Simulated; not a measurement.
Single-point calculation of CH4Si

The run: single-point calculation of CH4Si. Method and program: RKS PBE-D4/def2-TZVPP.

The geometry comes from this level: PBE0-D4/def2-TZVP.

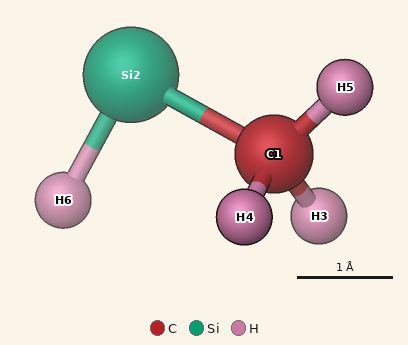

**Figure 1.** The input geometry (ball-and-stick view, seen at a tilt; atoms are numbered from 1 in the order of the input).

Summary:

- outcome: converged
- total energy: −8972.9706 eV
- mean-field energy: −8972.8907 eV
- dispersion energy: −0.0799 eV
- SCF solution under orbital rotations: stable
- hardware: 2 threads of Intel Xeon, 15 GiB of memory available, shared host
- wall time: 0.65 s (CPU time 1.1 s)
- peak memory: 0.13 GiB

Input:
```yaml
crystal:
  periodic: [false, false, false]
  atoms:
    - {symbol: C, position_ang: [-0.251330, -0.272662, -0.629557]}
    - {symbol: Si, position_ang: [1.170740, 0.059425, 0.574234]}
    - {symbol: H, position_ang: [-1.136806, -0.576115, -0.054779]}
    - {symbol: H, position_ang: [-0.014519, -1.126598, -1.275803]}
    - {symbol: H, position_ang: [-0.512053, 0.585770, -1.249651]}
    - {symbol: H, position_ang: [1.175973, -1.364118, 1.137268]}
basis:
  gaussian: {orbitals: def2-TZVPP}
hamiltonian: {xc: pbe, dispersion: d4}
```

Run as:
```bash
dft run in.yaml --threads 2 --pin off --events-out ev --progress --plain --max-ram 4352MiB
```

The program's output:
```
Functional definition: PBE
  name "PBE"
  cite "Perdew, Burke & Ernzerhof, Phys. Rev. Lett. 77, 3865 (1996) doi:10.1103/PhysRevLett.77.3865"
  parent pbe
  parameter kappa = 0.804
  parameter beta = 0.06672455060314922
  exchange = pbe_x(kappa = kappa, mu = beta*pi^2/3)
  correlation = pbe_c(beta = beta)
704 factors; their error is unknown
mean field evaluation 1: about -8963.6290 eV, gradient 6.3e1 eV
mean field evaluation 2: about -8940.2008 eV, gradient 9.8e1 eV
mean field evaluation 4: about -8972.8321 eV, gradient 5.0e0 eV
mean field evaluation 8: about -8972.9144 eV, gradient 5.8e-2 eV
mean field evaluation 16: about -8972.8907 eV, gradient 7.0e-5 eV
mean field -8972.89068954 eV, -329.7476507968 hartree, gradient 7.0e-5 eV, S^2 0.000000; 0 other end points of the search recorded, 0 dependent functions left out
reference -8972.89072350 eV, -329.7476520447 hartree; 12, 12 occupied and 117, 117 virtual orbitals, 704 factors
Total energy: -8972.97063728 eV, -329.7505888220 hartree
```
